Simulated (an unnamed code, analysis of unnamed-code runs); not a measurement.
# Charge state +2 of V_S (site 1) in SrAl2S4 (Cccm)

How does the lattice of SrAl2S4 (Cccm) respond to V_S (site 1) at charge +2, and which states lie at the filling edge? The model is a cell of 56 host atoms with 1 S taken out.

Calculated with the unnamed code; plane-wave PAW DFT, PBEsol; relaxation and single points of a defect supercell at fixed charge in a uniform background.

## 1. Starting point

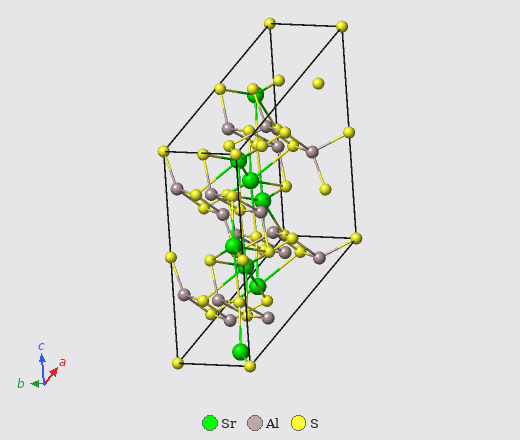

The starting structure, seen slightly off an axis (strontium green, aluminium light grey, sulfur yellow). Bonds to atoms that aren't drawn are left out. Some periodic images of atoms are drawn too.

The cell holds 55 atoms: 8 Sr, 16 Al and 31 S. Its edges and angles: a = 14.695 Å, b = 11.978 Å, c = 11.937 Å, α = 75.8°, β = 52.2°, γ = 52.0°. It derives from SrAl2S4 (space group Cccm). Nearest the centre at fractional (0.324, 0.676, 0.591): Al13 at 2.25 Å, Al10 at 2.29 Å, Sr6 at 3.07 Å, Sr2 at 3.07 Å, S29 at 3.27 Å, S28 at 3.42 Å, S30 at 3.63 Å, Al12 at 3.71 Å. The cell carries charge +2.

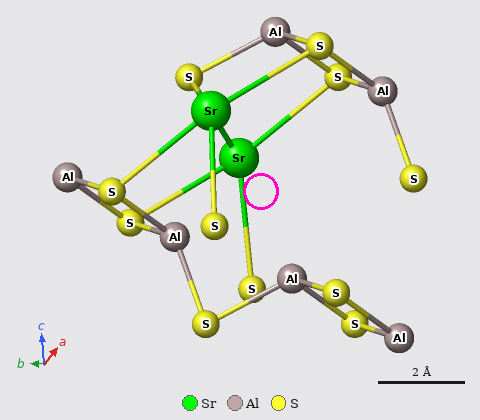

The atoms within 5 Å of the centre. A ring marks the centre wherever it is empty.

Screening for the image-charge correction: ε∞ = (5.15, 4.65, 4.64), ε0 = (9.32, 8.46, 7.92), from a response run on this crystal (DFPT, PBEsol) at that run's own cell.

The cell's shortest repeat is 11.8 Å.

## 2. Geometry, PBEsol

Each atom starts 0.05 Å or so off its site in a random direction: a symmetric start keeps its symmetry, and would miss off-centre moves and Jahn–Teller distortions. Forces are taken at the zone centre alone. The cell holds 2 electrons fewer than the neutral one, with a uniform background that keeps it neutral on the whole.

qp2.relax_smeared/input.yaml

```yaml
crystal:
  lattice:
    - [0.0, 10.36681709, 10.41477452]
    - [5.91708563, 0.0, 10.41477452]
    - [5.91708563, 10.36681709, 0.0]
  atoms:
    - { symbol: Sr, position: [0.375, 0.875, 0.125] }
    - { symbol: Sr, position: [0.375, 0.875, 0.625] }
    - { symbol: Sr, position: [0.875, 0.375, 0.125] }
    - { symbol: Sr, position: [0.875, 0.375, 0.625] }
    - { symbol: Sr, position: [0.125, 0.625, 0.375] }
    - { symbol: Sr, position: [0.125, 0.625, 0.875] }
    - { symbol: Sr, position: [0.625, 0.125, 0.375] }
    - { symbol: Sr, position: [0.625, 0.125, 0.875] }
    - { symbol: Al, position: [0.11860939, 0.88139061, 0.11981368] }
    - { symbol: Al, position: [0.11860939, 0.88139061, 0.61981368] }
    - { symbol: Al, position: [0.61860939, 0.38139061, 0.11981368] }
    - { symbol: Al, position: [0.61860939, 0.38139061, 0.61981368] }
    - { symbol: Al, position: [0.38139061, 0.61860939, 0.38018632] }
    - { symbol: Al, position: [0.38139061, 0.61860939, 0.88018632] }
    - { symbol: Al, position: [0.88139061, 0.11860939, 0.38018632] }
    - { symbol: Al, position: [0.88139061, 0.11860939, 0.88018632] }
    - { symbol: Al, position: [0.36981368, 0.13018632, 0.36860939] }
    - { symbol: Al, position: [0.36981368, 0.13018632, 0.86860939] }
    - { symbol: Al, position: [0.86981368, 0.63018632, 0.36860939] }
    - { symbol: Al, position: [0.86981368, 0.63018632, 0.86860939] }
    - { symbol: Al, position: [0.13018632, 0.36981368, 0.13139061] }
    - { symbol: Al, position: [0.13018632, 0.36981368, 0.63139061] }
    - { symbol: Al, position: [0.63018632, 0.86981368, 0.13139061] }
    - { symbol: Al, position: [0.63018632, 0.86981368, 0.63139061] }
    - { symbol: S, position: [0.32363615, 0.67636385, 0.09106717] }
    - { symbol: S, position: [0.32363615, 0.67636385, 0.59106717] }
    - { symbol: S, position: [0.82363615, 0.17636385, 0.09106717] }
    - { symbol: S, position: [0.82363615, 0.17636385, 0.59106717] }
    - { symbol: S, position: [0.17636385, 0.82363615, 0.40893283] }
    - { symbol: S, position: [0.17636385, 0.82363615, 0.90893283] }
    - { symbol: S, position: [0.67636385, 0.32363615, 0.40893283] }
    - { symbol: S, position: [0.67636385, 0.32363615, 0.90893283] }
    - { symbol: S, position: [0.34106717, 0.15893283, 0.07363615] }
    - { symbol: S, position: [0.34106717, 0.15893283, 0.57363615] }
    - { symbol: S, position: [0.84106717, 0.65893283, 0.07363615] }
    - { symbol: S, position: [0.84106717, 0.65893283, 0.57363615] }
    - { symbol: S, position: [0.15893283, 0.34106717, 0.42636385] }
    - { symbol: S, position: [0.15893283, 0.34106717, 0.92636385] }
    - { symbol: S, position: [0.65893283, 0.84106717, 0.42636385] }
    - { symbol: S, position: [0.65893283, 0.84106717, 0.92636385] }
    - { symbol: S, position: [0.41743096, 0.91743096, 0.33256904] }
    - { symbol: S, position: [0.41743096, 0.91743096, 0.83256904] }
    - { symbol: S, position: [0.91743096, 0.41743096, 0.33256904] }
    - { symbol: S, position: [0.91743096, 0.41743096, 0.83256904] }
    - { symbol: S, position: [0.08256904, 0.08256904, 0.16743096] }
    - { symbol: S, position: [0.08256904, 0.08256904, 0.66743096] }
    - { symbol: S, position: [0.58256904, 0.58256904, 0.16743096] }
    - { symbol: S, position: [0.58256904, 0.58256904, 0.66743096] }
    - { symbol: S, position: [0.08256904, 0.58256904, 0.16743096] }
    - { symbol: S, position: [0.08256904, 0.58256904, 0.66743096] }
    - { symbol: S, position: [0.58256904, 0.08256904, 0.16743096] }
    - { symbol: S, position: [0.58256904, 0.08256904, 0.66743096] }
    - { symbol: S, position: [0.41743096, 0.41743096, 0.33256904] }
    - { symbol: S, position: [0.41743096, 0.41743096, 0.83256904] }
    - { symbol: S, position: [0.91743096, 0.91743096, 0.33256904] }
    - { symbol: S, position: [0.91743096, 0.91743096, 0.83256904] }
  supercell: [1, 1, 1]
  defects: [{ vacancy: 25 }]
total_charge: 2
basis:
  ecutwfc: 420
  xc_grid: 2
hamiltonian:
  xc: pbesol
kpoints:
  mp_grid: { grid: [1, 1, 1] }
scf:
  occupations: { method: fermi_dirac, width: 0.01 }
  max_iter: 60
output:
  forces: true
  charged_corrections: { epsilon: [5.15, 4.65, 4.64], static_epsilon: [9.32, 8.46, 7.92] }
relax:
  f_tol: 0.01
  max_steps: 80
  random_displacement: { amplitude: 0.05, seed: 2542 }
checkpoint:
  write: "../qp2.relax_smeared.run"
  compress: false
  write_wavefunctions: true
  write_every: 100000
```

The run is started by

```bash
> dft run input.yaml --threads 4 --pin off --max-ram 7536MiB --backend cpu --events-out ev --progress --plain --runs-dir out
```

Numbers of over 12 decimals in the logs are rounded to 6 here.

The program printed:

```text
[... repeated set-up lines and file paths are left out, and long positions are rounded to six places ...]
Engine: dft, aarch64-unknown-linux-gnu
Pseudopotentials: kind: paw
Pseudopotential: Sr, paw, valence charge 10, recommended cutoff 420 eV (normal), Sr.paw
Pseudopotential: Al, paw, valence charge 3, recommended cutoff 420 eV (normal), Al.paw
Pseudopotential: S, paw, valence charge 6, recommended cutoff 420 eV (normal), S.paw
Functional definition: PBEsol
  exchange = pbesol_x
  correlation = pbesol_c
Crystal: 55 atoms, lattice volume = 1277.713 Å³
Basis set: ecut = 420 eV, 24919 PW (Γ), exchange–correlation on 200×162×160 points (8 copies of the dense FFT grid, shifted against one another)
Bands: 211, of which v1, the nominal top of the filled ones, is band 156 counted from 1 (155 counted from 0)
Symmetry: 1 space group operations
k-points: 1
Non-local potential: Sr, projectors of the file, l = 0: 3, l = 1: 2, l = 2: 2
Non-local potential: Al, projectors of the file, l = 0: 2, l = 1: 2, l = 2: 1
Non-local potential: S, projectors of the file, l = 0: 2, l = 1: 2, l = 2: 2
PAW form: soft (Blöchl's): semilocal exchange-correlation on the pseudo side does not see the compensation charge
PAW frozen core: Sr, regenerated for the run's functional, and the local potential with it (the file was generated under x = pbe(κ = 0.804, μ = 0.219515), c = pbe(β = 0.066725))
PAW frozen core: Al, regenerated for the run's functional, and the local potential with it (the file was generated under x = pbe(κ = 0.804, μ = 0.219515), c = pbe(β = 0.066725))
PAW frozen core: S, regenerated for the run's functional, and the local potential with it (the file was generated under x = pbe(κ = 0.804, μ = 0.219515), c = pbe(β = 0.066725))
PAW one-centre angular grid: Sr, 110 points (default); XC on 64 Gauss nodes
PAW one-centre angular grid: Al, 110 points (default); XC on 64 Gauss nodes
PAW one-centre angular grid: S, 110 points (default); XC on 64 Gauss nodes
Initial density: superposition of atomic densities (neutral atoms scaled as one to the charged cell's electrons: chi_scale 0, normalization atom), corrected by the library's trained network
Initial wavefunctions: pseudopotential atomic-orbital guess
Functional: x = pbesol(κ = 0.804, μ = 0.123457), c = pbesol(β = 0.046)
SCF iter   1: F=—  HF=-63852.031005 eV  |F-HF|=—  |Δ(HF+E_count)|=         —  Δρ=7.90e-3  dr2=5.24e0  ethr=1.77e-3  ⟨swp⟩=9.0  Hψ=1112  notcnv=0  defer=37
preconditioner: auto → Resta (q_TF=auto, 2.157 Å⁻¹)  ε∞=3.5  [insulator: Δε(μ)=1.583 eV  Ē_g=11.348 eV  σ=0.010 eV  W_gap=1.00  n_scr=192 (ndim 8)  ℏωp=17.9 eV  f_vac=0.036  D(μ)=0.00/eV (n_scr^D=0)  ε∞_Penn≈3.5]
SCF iter   2: F=—  HF=-63850.719997 eV  |F-HF|=—  |Δ(HF+E_count)|=    1.31e0  Δρ=4.63e-3  dr2=1.24e0  ethr=1.68e-3  ⟨swp⟩=3.0  Hψ=257  notcnv=0  defer=47
SCF iter   3: F=—  HF=-63850.569940 eV  |F-HF|=—  |Δ(HF+E_count)|=   1.50e-1  Δρ=8.89e-3  dr2=6.41e0  ethr=3.98e-4  ⟨swp⟩=4.0  Hψ=330  notcnv=0  defer=48  recentre
SCF iter   4: F=—  HF=-63850.546746 eV  |F-HF|=—  |Δ(HF+E_count)|=   2.32e-2  Δρ=3.22e-3  dr2=8.11e-1  ethr=3.98e-4  ⟨swp⟩=3.0  Hψ=255  notcnv=0  defer=48
SCF iter   5: F=—  HF=-63850.438827 eV  |F-HF|=—  |Δ(HF+E_count)|=   1.08e-1  Δρ=2.16e-3  dr2=3.95e-1  ethr=2.60e-4  ⟨swp⟩=3.0  Hψ=170  notcnv=0  defer=48
SCF iter   6: F=—  HF=-63850.388223 eV  |F-HF|=—  |Δ(HF+E_count)|=   5.06e-2  Δρ=1.43e-3  dr2=1.65e-1  ethr=1.27e-4  ⟨swp⟩=3.0  Hψ=173  notcnv=0  defer=48
SCF iter   7: F=—  HF=-63850.371767 eV  |F-HF|=—  |Δ(HF+E_count)|=   1.65e-2  Δρ=7.81e-4  dr2=5.66e-2  ethr=5.29e-5  ⟨swp⟩=3.0  Hψ=249  notcnv=0  defer=48
SCF iter   8: F=—  HF=-63850.369340 eV  |F-HF|=—  |Δ(HF+E_count)|=   2.43e-3  Δρ=9.22e-4  dr2=7.05e-2  ethr=1.81e-5  ⟨swp⟩=3.0  Hψ=175  notcnv=0  defer=48
SCF iter   9: F=—  HF=-63850.367274 eV  |F-HF|=—  |Δ(HF+E_count)|=   2.07e-3  Δρ=1.63e-4  dr2=1.74e-3  ethr=1.81e-5  ⟨swp⟩=1.0  Hψ=163  notcnv=0  defer=48
SCF iter  10: F=—  HF=-63850.368546 eV  |F-HF|=—  |Δ(HF+E_count)|=   1.27e-3  Δρ=2.26e-4  dr2=4.18e-3  ethr=5.59e-7  ⟨swp⟩=2.0  Hψ=213  notcnv=0  defer=48
SCF iter  11: F=—  HF=-63850.368427 eV  |F-HF|=—  |Δ(HF+E_count)|=   1.18e-4  Δρ=1.63e-4  dr2=2.23e-3  ethr=5.59e-7  ⟨swp⟩=1.0  Hψ=163  notcnv=0  defer=48
SCF iter  12: F=—  HF=-63850.368321 eV  |F-HF|=—  |Δ(HF+E_count)|=   1.07e-4  Δρ=5.48e-5  dr2=2.62e-4  ethr=5.59e-7  ⟨swp⟩=1.0  Hψ=163  notcnv=0  defer=48
SCF iter  13: F=—  HF=-63850.368309 eV  |F-HF|=—  |Δ(HF+E_count)|=   1.19e-5  Δρ=1.88e-5  dr2=3.00e-5  ethr=8.40e-8  ⟨swp⟩=1.0  Hψ=163  notcnv=0  defer=48
SCF iter  14: F=-63850.368307 eV  HF=-63850.368307 eV  |F-HF|=4.15e-9  |Δ(HF+E_count)|=   1.36e-6  Δρ=1.18e-6  dr2=3.01e-8  ethr=8.01e-10  ⟨swp⟩=3.0  Hψ=632  notcnv=0
SCF 1 converged in 14 iterations: F = -63850.368307 eV  dr2 = 3.01e-8
  greatest PAW one-centre occupation: 0.986 electrons in one spin orbital (limit 2), on the Sr atom at site 5 (counted from 0), in its partial waves of l = 0
relax step   1: F+E_penalty+E_count = -63850.36830726 eV  Δ(F+E_penalty+E_count) = +0.000e0 eV  max|allowed force component| = 1.560e0 eV/Å  Δτ_max = 0.0000 Å  (14 SCF iters, dr2 threshold 2.50e-6 eV, accepted)
[... the SCF cycles and remarks between the steps are left out from here to the last step ...]
relax step   2: F+E_penalty+E_count = -63851.77228136 eV  Δ(F+E_penalty+E_count) = -1.404e0 eV  max|allowed force component| = 1.218e0 eV/Å  Δτ_max = 0.1924 Å  (7 SCF iters, dr2 threshold 1.00e-4 eV, accepted)
relax step   3: F+E_penalty+E_count = -63852.30234248 eV  Δ(F+E_penalty+E_count) = -5.301e-1 eV  max|allowed force component| = 7.276e-1 eV/Å  Δτ_max = 0.1949 Å  (6 SCF iters, dr2 threshold 9.28e-5 eV, accepted)
relax step   4: F+E_penalty+E_count = -63852.51138534 eV  Δ(F+E_penalty+E_count) = -2.090e-1 eV  max|allowed force component| = 5.590e-1 eV/Å  Δτ_max = 0.1949 Å  (6 SCF iters, dr2 threshold 1.00e-4 eV, accepted)
relax step   5: F+E_penalty+E_count = -63852.67368637 eV  Δ(F+E_penalty+E_count) = -1.623e-1 eV  max|allowed force component| = 5.283e-1 eV/Å  Δτ_max = 0.1947 Å  (5 SCF iters, dr2 threshold 1.00e-4 eV, accepted)
relax step   6: F+E_penalty+E_count = -63852.83009236 eV  Δ(F+E_penalty+E_count) = -1.564e-1 eV  max|allowed force component| = 4.194e-1 eV/Å  Δτ_max = 0.1950 Å  (5 SCF iters, dr2 threshold 1.00e-4 eV, accepted)
relax step   7: F+E_penalty+E_count = -63852.91569995 eV  Δ(F+E_penalty+E_count) = -8.561e-2 eV  max|allowed force component| = 1.515e-1 eV/Å  Δτ_max = 0.1940 Å  (5 SCF iters, dr2 threshold 1.00e-4 eV, accepted)
relax step   8: F+E_penalty+E_count = -63852.91907995 eV  Δ(F+E_penalty+E_count) = -3.380e-3 eV  max|allowed force component| = 1.145e-1 eV/Å  Δτ_max = 0.0564 Å  (6 SCF iters, dr2 threshold 3.00e-6 eV, accepted)
relax step   9: F+E_penalty+E_count = -63852.92961643 eV  Δ(F+E_penalty+E_count) = -1.054e-2 eV  max|allowed force component| = 4.150e-2 eV/Å  Δτ_max = 0.0259 Å  (5 SCF iters, dr2 threshold 1.71e-6 eV, accepted)
relax step  10: F+E_penalty+E_count = -63852.93000276 eV  Δ(F+E_penalty+E_count) = -3.863e-4 eV  max|allowed force component| = 3.525e-2 eV/Å  Δτ_max = 0.0084 Å  (5 SCF iters, dr2 threshold 2.26e-7 eV, accepted)
relax step  11: F+E_penalty+E_count = -63852.93017491 eV  Δ(F+E_penalty+E_count) = -1.721e-4 eV  max|allowed force component| = 5.483e-3 eV/Å  Δτ_max = 0.0041 Å  (5 SCF iters, dr2 threshold 1.63e-7 eV, accepted)
iter 1 solved again at ethr=1.25e-11 eV; its pass at ethr=3.10e-3 eV (dr2=3.90e-8 eV) is discarded
SCF iter   1: F=—  HF=-63852.930186 eV  |F-HF|=—  |Δ(HF+E_count)|=         —  Δρ=1.21e-6  dr2=3.88e-8  ethr=1.25e-11  ⟨swp⟩=1.0  Hψ=587  notcnv=0  defer=49
SCF iter   2: F=-63852.930175 eV  HF=-63852.930175 eV  |F-HF|=2.74e-8  |Δ(HF+E_count)|=   1.11e-5  Δρ=7.07e-7  dr2=1.45e-8  ethr=1.24e-11  ⟨swp⟩=4.0  Hψ=567  notcnv=0
SCF 12 converged in 2 iterations: F = -63852.930175 eV  dr2 = 1.45e-8
relax step  12: F+E_penalty+E_count = -63852.93017492 eV  Δ(F+E_penalty+E_count) = -1.032e-8 eV  max|allowed force component| = 5.481e-3 eV/Å  Δτ_max = 0.0000 Å  (2 SCF iters, accepted)
NSCF: frozen V_eff on 1 k-points
the band table was solved once a step of the walk had ended and its energy, with any forces and stress, was formed, with the checks that follow a solve (1085 applications of the Hamiltonian). They found nothing against the state; [...]
SCF converged after 2 iterations
Free energy (F): -63852.930175 eV
Harris-Foulkes:  -63852.930175 eV  (|F-HF|=2.74e-8)
Internal energy: -63852.930175 eV  (E = F + TS)
E sigma→0 (E₀):  -63852.930175 eV
Fermi energy:    5.681855 eV
--- Per-component energies (eV) ---
  E_band       = -1029.371064
  E_kinetic    = 5654.102887
  E_local      = -10662.416604  (includes V_loc(G=0)·N_el)
  E_nonlocal   = 2670.366780
  E_hartree    = 3163.407493
  E_xc         = -4986.999684
  E_vxc        = -4471.789902  (∫ρ·V_xc dr)
  E_paw        = -46542.344417  (= ΣΔE_a)
  E_vpaw       = -546.451005  (= ΣTr[D̂ρ^β])
  E_aug_tail   = -0.000002  (compensation charges beyond the density's cutoff)
  E_ewald      = -13152.348059
  E_core_change = 3.301432  (= ΣΔE_core)
  E_smearing   = -0.000000  (= −TS)
  E_closure    = 0.000000  (closes the sum)
  E_deformation_potential = 24.214091  (in the stress; not in F)
  Σ components = -63852.930175   (vs F -63852.930175, Δ=0.00e0)
--- Forces (eV/Å), atoms counted from 1 ---
  atom   1  Sr     0.00049343    -0.00081213    -0.00162186
  atom   2  Sr     0.00040046    -0.00025611    -0.00259792
  [... 3 atoms left out ...]
  atom   6  Sr     0.00043881    -0.00090216     0.00269945
  [... 3 atoms left out ...]
  atom  10  Al     0.00402491    -0.00083643     0.00015857
  [... 1 atom left out ...]
  atom  12  Al    -0.00050322     0.00374428     0.00000568
  atom  13  Al     0.00201240    -0.00137184    -0.00026128
  [... 14 atoms left out ...]
  atom  28  S     -0.00317106    -0.00218982    -0.00011538
  atom  29  S      0.00130158     0.00245731    -0.00016072
  atom  30  S     -0.00091932    -0.00449504     0.00036073
  [... 14 atoms left out ...]
  atom  45  S      0.00198639     0.00063340     0.00035831
  [... 9 atoms left out ...]
  atom  55  S      0.00185828     0.00106750    -0.00100671
  max |Σ_I F_I| component: 2.74e-5 eV/Å
--- Charged-cell corrections in eV (Makov–Payne, q = +2.000 e, ε = [9.320, 8.460, 7.920]) ---
  F (periodic)     = -63852.930175  (uncorrected; the corrections below are reported, never added to it)
  E_corr1          = +0.892876  (monopole, q²α_M/2ε̄L, of the cell on which ε is isotropic)
  F Makov-Payne    = -63852.037299  (F + E_corr1; no measured alignment; for a localised charge, not one spread in a band: unchecked)
  no potential alignment in this run, which stands beside a crystal: run the host's input off dft write-host-input, and read the two finished runs by dft place-levels (neither reads a slab, a wire or a sheet, whose cell leaves a vacuum)
--- Band table (eV) ---
  k-point 0: bands = ["-29.3429", "-29.3426", "-29.0947", "-29.0945", [... 203 left out ...] "10.4795", "10.5093", "10.5396", "10.5916"]
--- Relaxed structure (12 steps of the walk, 12 accepted, 0 SCFs on fresh bases) ---
  F+E_penalty+E_count = -63852.93017492 eV   max|allowed force component| = 5.481e-3 eV/Å
  atoms:
    - { symbol: Sr, position: [0.378709, 0.880385, 0.116926] }
    - { symbol: Sr, position: [0.372094, 0.888544, 0.632042] }
    [... 3 atoms left out ...]
    - { symbol: Sr, position: [0.111647, 0.628081, 0.892494] }
    [... 3 atoms left out ...]
    - { symbol: Al, position: [0.021687, 0.978508, 0.617059] }
    [... 1 atom left out ...]
    - { symbol: Al, position: [0.621803, 0.378385, 0.622908] }
    - { symbol: Al, position: [0.381247, 0.618940, 0.340586] }
    [... 14 atoms left out ...]
    - { symbol: S, position: [0.173391, 0.826799, 0.407201] }
    - { symbol: S, position: [0.185958, 0.814221, 0.898758] }
    - { symbol: S, position: [0.682191, 0.317989, 0.413078] }
    [... 14 atoms left out ...]
    - { symbol: S, position: [0.077007, 0.087412, 0.666296] }
    [... 9 atoms left out ...]
    - { symbol: S, position: [0.912768, 0.923187, 0.830514] }
```

The job ended after 56 s (4 threads of Arm Neoverse V2, shared host; peak memory 1.3 GiB; 3.5 min of CPU time).

The steps of the relaxation:

```tsv
step	energy less that of the first step (eV)	largest force component (eV/Å)
1	0.0000	1.5600
2	-1.4040	1.2183
3	-1.9340	0.7276
4	-2.1431	0.5590
5	-2.3054	0.5283
6	-2.4618	0.4194
7	-2.5474	0.1515
8	-2.5508	0.1145
9	-2.5613	0.0415
10	-2.5617	0.0353
11	-2.5619	0.0055
12	-2.5619	0.0055
```

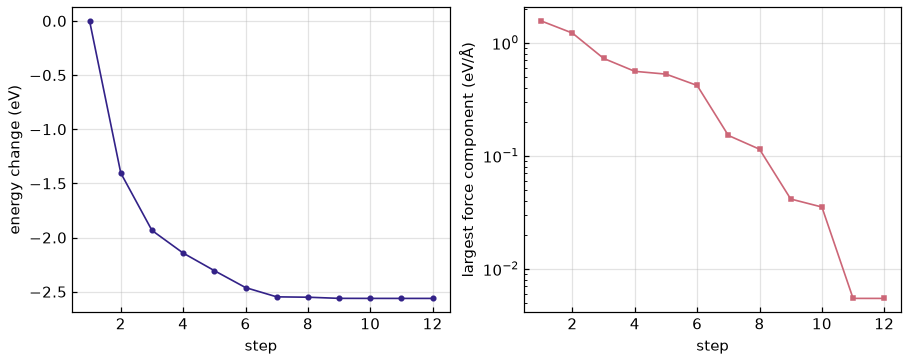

Energy and largest force along the relaxation.

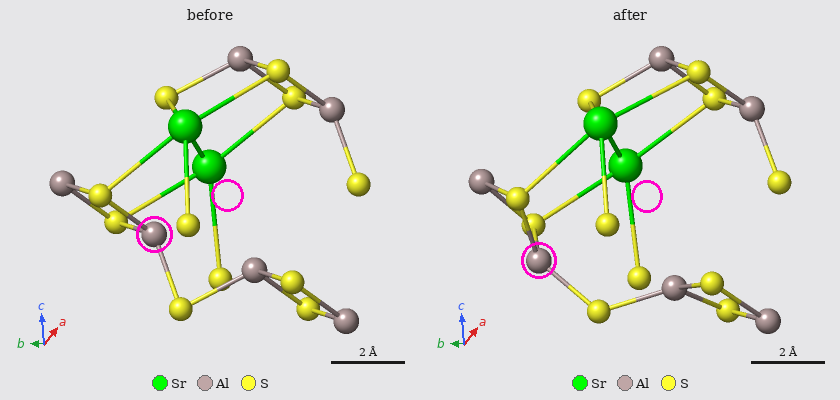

Before and after: the atoms that start within 5 Å of the centre. Al10, which moves most, is ringed if it is among them. A ring with no atom in it marks the empty centre.

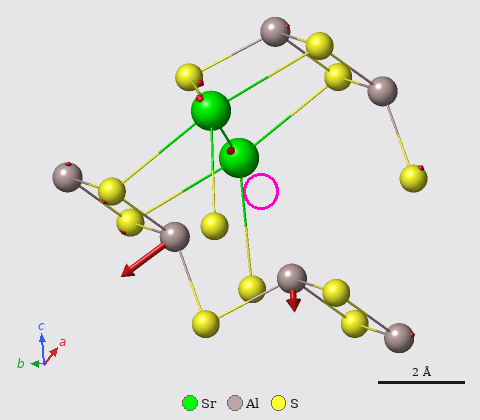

Displacements in the relaxation from the typed sites near the centre, exaggerated, the mean shift taken out; the longest in the cell stands for 1.17 Å. A ring marks the centre wherever it is empty.

The atoms that moved most (Å, from the sites as typed, ahead of the random displacement, the mean shift of all atoms taken out):

```tsv
atom	dx	dy	dz	length
Al10	0.550	-1.035	0.000	1.172
Al13	-0.241	-0.413	0.000	0.479
S27	-0.151	0.100	0.000	0.181
Sr2	0.113	0.041	0.109	0.162
Sr6	0.113	0.042	-0.109	0.162
Sr4	0.097	0.051	0.076	0.133
Sr8	0.097	0.050	-0.076	0.133
S29	-0.125	-0.007	0.000	0.125
```

The largest force component ends at 0.0055 eV/Å, within the tolerance of 0.01 eV/Å. The energy fell by 2.56 eV, counted from the randomly displaced start.

Neighbours of the ideal centre at the end:

```tsv
atom	distance (Å)
Al13	2.705
S29	3.171
Sr6	3.233
Sr2	3.236
Al10	3.457
S28	3.469
S30	3.685
Al12	3.766
S55	3.789
S45	3.791
```

(Continued in part 2 of 2.)

[Logs are printed without paths, hosts, clocks, repeated set-up lines and the standing remarks that a program may print on its own settings, such as how far it seeks lower states.]

[Hosts, paths, dates, database ids (printed as entryN), source tags and the programs' standing remarks are cut or masked in the printed files.]

[A defect's name tells the site on which it was built; relaxed atoms can leave that site.]

[For some hosts the program warned that the k-mesh of the response run may be too coarse for force constants and the static dielectric constant; such warnings are not shown here.]
